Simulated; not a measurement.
# Ta2H3: from a guess to a relaxed structure

Where does this trial cell of Ta2H3 go when cell and atoms are let free?

Program: an electronic-structure code. Level of theory: DFT PBE, scalar-relativistic, plane waves, PAW. These are calculated values, not measurements.

## 1. The system as given

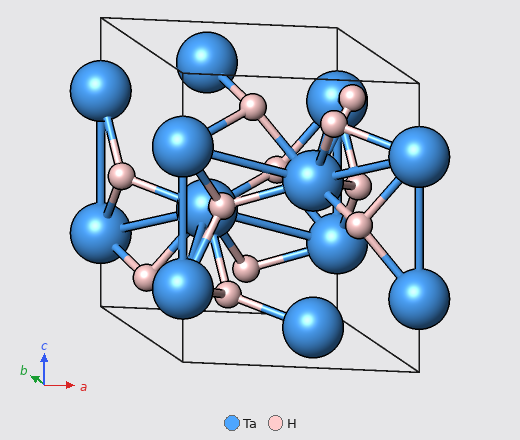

Start, viewed slightly off an axis; tantalum blue, hydrogen pink. The cell drawn here is the conventional one.

As a file:

```cif
data_structure
_symmetry_space_group_name_H-M 'R32:H'
_symmetry_Int_Tables_number 155
_cell_length_a 5.1178
_cell_length_b 5.1178
_cell_length_c 6.3565
_cell_angle_alpha 90.000
_cell_angle_beta 90.000
_cell_angle_gamma 120.000
_cell_volume 144.18
loop_
_atom_site_label
_atom_site_type_symbol
_atom_site_symmetry_multiplicity
_atom_site_Wyckoff_symbol
_atom_site_fract_x
_atom_site_fract_y
_atom_site_fract_z
_atom_site_occupancy
Ta1 Ta 6 c 0.33333 0.66667 0.92071 1
H1 H 9 e 0.07854 0.66667 0.16667 1
```

Recipe of the guess: species swapped into a database cell of Ni3S2 (R32, No. 155), with H on the Ni sites and Ta on the S sites. The dimensions are guesses.

## 2. A first look at the guess

input.yaml reads:

```yaml
crystal:
  lattice:
    - [2.5589125, 1.47738882, 2.11883476]
    - [-2.5589125, 1.47738882, 2.11883476]
    - [0.0, -2.95477764, 2.11883476]
  atoms:
    - { symbol: Ta, position: [0.25403896, 0.25403896, 0.25403896] }
    - { symbol: Ta, position: [0.74596104, 0.74596104, 0.74596104] }
    - { symbol: H, position: [0.2452097, 0.7547903, 0.5] }
    - { symbol: H, position: [0.5, 0.2452097, 0.7547903] }
    - { symbol: H, position: [0.7547903, 0.5, 0.2452097] }
basis:
  ecutwfc: 420
kpoints:
  mp_grid: { grid: [6, 6, 6] }
hamiltonian:
  xc: pbe
scf:
  occupations: { method: gaussian, width: 0.1 }
  lower_state_search: "off"
output:
  forces: true
  stress: true
  eigenvalues: true
```

Launch:

```
$ dft run input.yaml --threads 1 --pin off --max-ram 2560MiB --backend cpu --events-out ev --progress --plain --runs-dir out
```

The session goes on with these runs: coarse relaxation; full relaxation.

Q: Predict the outcome of this session. Wanted: conventional cell; volume; energy over the elements; gap on the mesh.

As calculated:

```
                                                              quantity                                                                       value
                                symmetry at the end (tolerance 0.05 Å)                                                   space group R32 (No. 155)
                                                     conventional cell  a = 5.001 Å, b = 5.001 Å, c = 6.071 Å, α = 90.00°, β = 90.00°, γ = 120.00°
                                                                volume                                                                8.77 Å³/atom
energy over the elements (uncorrected; H, N, O, F and Cl as molecules)                                                               -0.03 eV/atom
                                                       gap on the mesh                                                                none (metal)
```

In words: The space group R32 (No. 155) is kept, and the volume per atom shrinks by 8.8 % from the first guess. The formation energy of this structure is too near zero to say whether it is bound against the elements. No finished test with a distortion of lower symmetry is shown, so the end may be a saddle point. Spin-orbit coupling is left out for Ta.

Wall time of the runs with 5 atoms in the input, where recorded: PBE single point, 2.8 s; PBE cell relaxation (2 runs), 22 to 82 s each. They ran on one thread of Arm Neoverse V1. The times give a sense of scale, and aren't a controlled comparison. The hosts were shared, so the times are rough. The program was a development build.
